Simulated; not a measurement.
# Single-point calculation of Pd

The run: single-point calculation of Pd (I4/mmm, 2 atoms in the cell). Method and program: DFT, PBEsol, dispersion d3bjatm, plane waves, PAW, no spin polarisation.

The structure derives from a Materials Project entry.

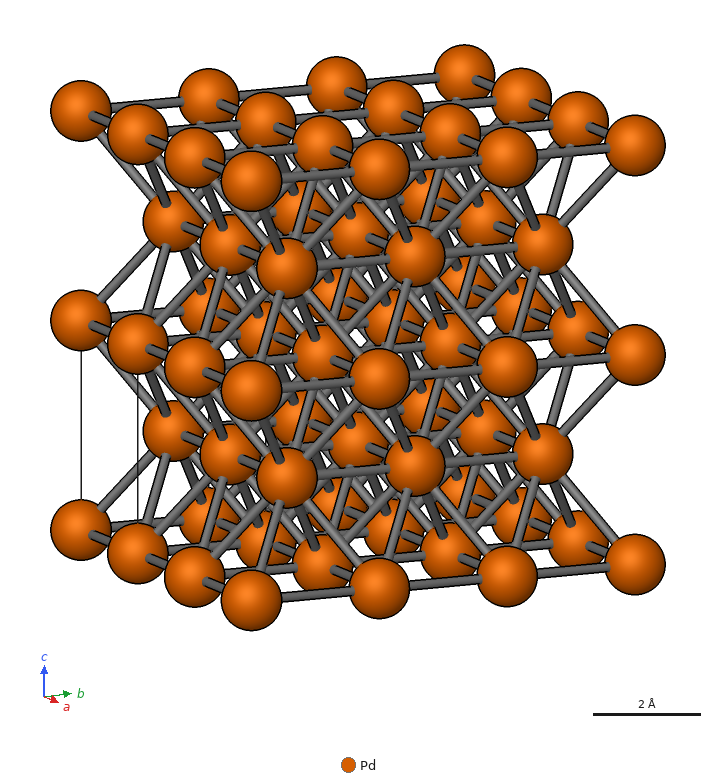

**Figure 1.** The structure (ball-and-stick view of the reduced cell, repeated 3 × 3 × 2, seen slightly off an axis). Near neighbours in the crystal (not all of them lie inside the picture): Pd has 12 Pd at 2.72 to 2.83 Å.

## Key numbers

- outcome: converged
- space group (tolerance 0.01 Å): I4/mmm (139)
- electrons treated: 36
- free energy: −13814.3721 eV
- Fermi energy: 19.685 eV
- gap on the k-point mesh: none (metallic)
- pressure: −7.16 GPa
- largest force (length of the vector): under 0.001 eV/Å
- hardware: 4 threads of Intel Xeon @ 2.50GHz (Skylake/Cascade Lake), 189 GiB of memory available, shared host
- wall time: 5.4 s (CPU time 17 s)
- peak memory: 0.43 GiB

## Notes

Settings chosen away from the usual ones: scf.algorithm set to density_mixing; hamiltonian.dispersion set to d3bjatm; scf.convergence.dr2_threshold set to 1e-09. The program warns: the SCF threshold is looser than advised for the printed stress. The cell is under a tension of 7.2 GPa at this level, so it is not at its equilibrium volume.

## Input
```yaml
crystal:
  lattice:
    - [4.0007768068, 0.0, 0.0]
    - [0.0, 4.0007768068, 0.0]
    - [-2.0003884034, 0.0, 1.840189196]
  atoms:
    - { symbol: Pd, position: [0.0, 0.0, 0.0] }
    - { symbol: Pd, position: [0.5, 0.5, 0.0] }
basis:
  ecutwfc: 420
kpoints:
  mp_grid: { grid: [9, 9, 18] }
hamiltonian:
  xc: pbesol
  dispersion: d3bjatm
scf:
  occupations: { method: gaussian, width: 0.1 }
  algorithm: density_mixing
  convergence: { dr2_threshold: 1.0e-09 }
output:
  forces: true
  eigenvalues: true
  stress: true
```

Launch command:
```bash
dft run input.yaml --threads 4 --pin off --max-ram 8192MiB --backend cpu --events-out ev --progress --plain --runs-dir out
```

## Log
```
Warning: output.stress: scf.convergence.dr2_threshold = 1e-9 eV is looser than the 2e-10 eV advised for a printed stress (1e-10 eV for each atom of the cell: 2). What an SCF threshold leaves in a stress goes as its square root, and in the free energy as the threshold itself, and one threshold admits the most on a small cell: of the crystals measured, under no hybrid functional and no lock of the moments, on runs that ended without the residual-converged pass, on stresses that held no estimate of that error, the worst erred by over 100 MPa in a component at 1e-7 eV an atom and by under 5 at 1e-10. Set scf.convergence.dr2_threshold to 2e-10 eV or tighter. The threshold is an SCF's pass mark: one that does not reach it within its budget of iterations ends unconverged, or closes short of it on a stop that the run arms, and scf.convergence.dr2_threshold's page says what that costs each kind of run
Engine: dft, x86_64-unknown-linux-gnu
Pseudopotentials: kind: paw
Pseudopotential: Pd, paw, valence charge 18, recommended cutoff 420 eV (normal), Pd.paw
Functional definition: PBEsol
  exchange = pbesol_x
  correlation = pbesol_c
Crystal: 2 atoms, lattice volume = 29.454 Å³
Basis set: ecut = 420 eV, 577 PW (Γ), exchange–correlation on 54×54×40 points (8 copies of the dense FFT grid, shifted against one another)
Bands: 22, of which v1, the nominal top of the filled ones, is band 18 counted from 1 (17 counted from 0)
Symmetry: 16 space group operations
Space group: I4/mmm (ITA 139), of the structure as read, at distance tolerance 3.1e-5 Å
k-points: 250 of 1458
Non-local potential: Pd, projectors of the file, l = 0: 2, l = 1: 2, l = 2: 2, l = 3: 1
PAW form: soft (Blöchl's): semilocal exchange-correlation on the pseudo side does not see the compensation charge
PAW frozen core: Pd, regenerated for the run's functional, and the local potential with it (the file was generated under x = pbe(κ = 0.804, μ = 0.2195149727645171), c = pbe(β = 0.06672455060314922))
PAW one-centre angular grid: Pd, 590 points (default); XC on 64 Gauss nodes
Initial density: superposition of atomic densities (neutral atoms: chi_scale 0, normalization atom), corrected by the library's trained network
Initial wavefunctions: pseudopotential atomic-orbital guess
Functional: x = pbesol(κ = 0.804, μ = 0.12345679012345678), c = pbesol(β = 0.046)
SCF iter   1: F=—  HF=-13814.378278 eV  |F-HF|=—  |Δ(HF+E_count)|=         —  Δρ=9.74e-3  dr2=2.29e-2  ethr=1.77e-3  ⟨swp⟩=5.0  Hψ=24791  notcnv=0
preconditioner: auto → Kerker (q_TF=auto, 2.821 Å⁻¹)  [metal: Δε(μ)=0.004 eV  Ē_g=9.323 eV  σ=0.100 eV  W_gap=0.02  n_scr=14 (ndim 8)  ℏωp=30.6 eV  f_vac=0.000  D(μ)=4.03/eV (n_scr^D=58)]
SCF iter   2: F=—  HF=-13814.373025 eV  |F-HF|=—  |Δ(HF+E_count)|=   5.25e-3  Δρ=3.74e-3  dr2=3.39e-3  ethr=6.36e-5  ⟨swp⟩=1.4  Hψ=8297  notcnv=0
SCF iter   3: F=—  HF=-13814.372137 eV  |F-HF|=—  |Δ(HF+E_count)|=   8.87e-4  Δρ=6.09e-4  dr2=7.02e-5  ethr=9.41e-6  ⟨swp⟩=2.1  Hψ=7449  notcnv=0
SCF iter   4: F=—  HF=-13814.372125 eV  |F-HF|=—  |Δ(HF+E_count)|=   1.27e-5  Δρ=1.09e-4  dr2=1.44e-6  ethr=1.95e-7  ⟨swp⟩=2.3  Hψ=7433  notcnv=0
SCF iter   5: F=—  HF=-13814.372115 eV  |F-HF|=—  |Δ(HF+E_count)|=   9.75e-6  Δρ=1.62e-5  dr2=5.97e-8  ethr=4.00e-9  ⟨swp⟩=2.3  Hψ=9849  notcnv=0
SCF iter   6: F=—  HF=-13814.372115 eV  |F-HF|=—  |Δ(HF+E_count)|=   2.79e-9  Δρ=3.53e-6  dr2=2.44e-9  ethr=1.66e-10  ⟨swp⟩=2.2  Hψ=8095  notcnv=0
SCF iter   7: F=-13814.372115 eV  HF=-13814.372115 eV  |F-HF|=3.64e-11  |Δ(HF+E_count)|=  1.93e-10  Δρ=6.99e-7  dr2=1.17e-10  ethr=2.78e-12  ⟨swp⟩=4.0  Hψ=17661  notcnv=0
SCF 1 converged in 7 iterations: F = -13814.372115 eV  dr2 = 1.17e-10
  greatest PAW one-centre occupation: 0.999 electrons in one spin orbital (limit 2), on the Pd atom at site 1 (counted from 0), in its partial waves of l = 0
```

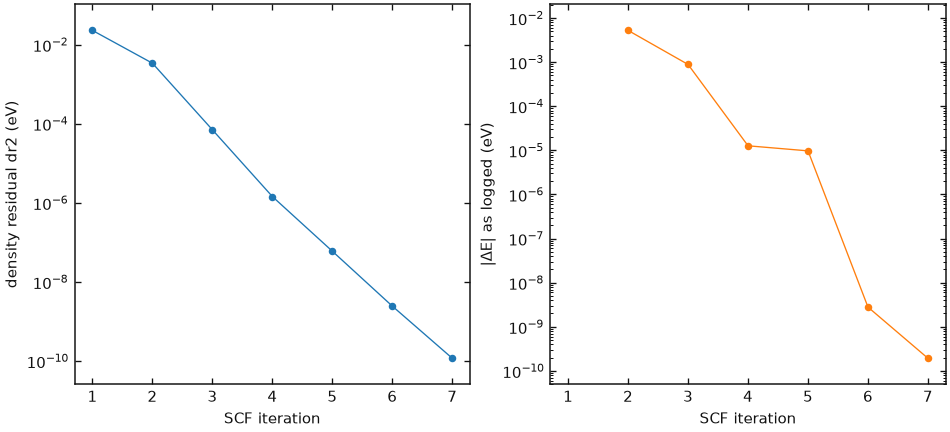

**Figure 2.** Convergence of the self-consistent field: density residual dr2 and size of the energy change against the SCF iteration. The residual falls at every step.

```
SCF converged after 7 iterations
Free energy (F): -13814.372115 eV
Harris-Foulkes:  -13814.372115 eV  (|F-HF|=3.64e-11)
Internal energy: -13814.352017 eV  (E = F + TS)
E sigma→0 (E₀):  -13814.362066 eV
Entropy (-TS):   -0.020098 eV (-10.049 meV/atom)
Fermi energy:    19.684888 eV
--- Per-component energies (eV) ---
  E_band       = -276.953596
  E_kinetic    = 1026.771767
  E_local      = -3493.274057  (includes V_loc(G=0)·N_el)
  E_nonlocal   = 438.458891
  E_hartree    = 1416.223123
  E_xc         = -335.367301
  E_vxc        = -422.351412  (∫ρ·V_xc dr)
  E_paw        = -7369.543914  (= ΣΔE_a)
  E_vpaw       = -659.005041  (= ΣTr[D̂ρ^β])
  E_aug_tail   = 0.000448  (compensation charges beyond the density's cutoff)
  E_ewald      = -5497.142388
  E_disp       = -1.083634  (pairwise vdW)
  E_core_change = 0.605048  (= ΣΔE_core)
  E_smearing   = -0.020098  (= −TS)
  E_closure    = 0.000000  (closes the sum)
  Σ components = -13814.372115   (vs F -13814.372115, Δ=0.00e0)
--- Forces (eV/Å), atoms counted from 1 ---
  atom   1  Pd     0.00000000    -0.00000000     0.00000000
  atom   2  Pd    -0.00000000     0.00000000     0.00000000
  max |Σ_I F_I| component: 7.89e-30 eV/Å
--- Stress (GPa, compression-positive) ---
       -8.212891       0.000000       0.000000
       -0.000000      -8.212890       0.000000
        0.000000       0.000000      -5.063079
  P = ⅓ Tr σ = -7.1630 GPa (-71.630 kbar)
--- Band table (eV; the first three rows and the last of 250) ---
  k-point 0: bands = ["-64.3761", "-64.3077", "-30.2758", "-30.0752", "-29.9818", "-29.9035", "-29.8826", "-29.8826", "12.4328", "14.2548", "14.5935", "16.6196", "16.6196", "17.3540", "18.0463", "18.8174", "19.6116", "19.7231", "20.2121", "22.4127", "29.6618", "33.0826"]
  k-point 1: bands = ["-64.3735", "-64.3077", "-30.2671", "-30.0760", "-29.9908", "-29.9167", "-29.8886", "-29.8886", "12.6012", "14.3687", "14.6738", "16.6863", "16.6863", "17.2485", "18.0902", "18.7394", "19.5157", "19.5677", "19.7238", "23.1793", "29.6303", "32.8110"]
  k-point 2: bands = ["-64.3659", "-64.3076", "-30.2418", "-30.0780", "-30.0166", "-29.9541", "-29.9059", "-29.9059", "13.0874", "14.6854", "14.9152", "16.8857", "16.8857", "16.9543", "18.2178", "18.5061", "18.5256", "19.2399", "19.7253", "24.6001", "29.5495", "32.0334"]
  k-point 249: bands = ["-64.3281", "-64.3199", "-30.1499", "-30.1248", "-30.0905", "-30.0565", "-29.9702", "-29.9522", "15.5155", "15.8090", "16.3025", "16.3256", "16.4085", "16.8088", "17.6225", "17.8560", "17.9614", "18.3635", "20.7540", "21.6290", "33.2481", "33.3561"]
```

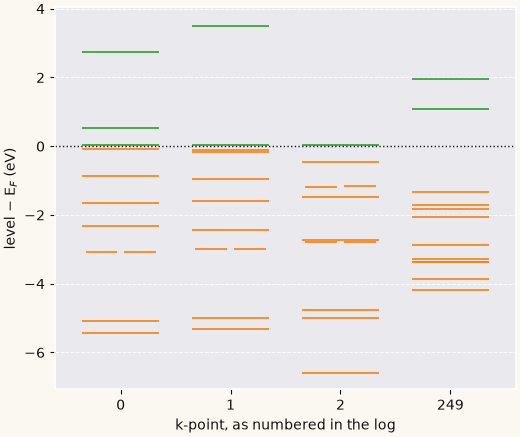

**Figure 3.** Kohn–Sham levels near the Fermi level (dotted) at the few k-points that the log prints; levels within 0.02 eV of each other stand side by side. The system is metallic on the full mesh.
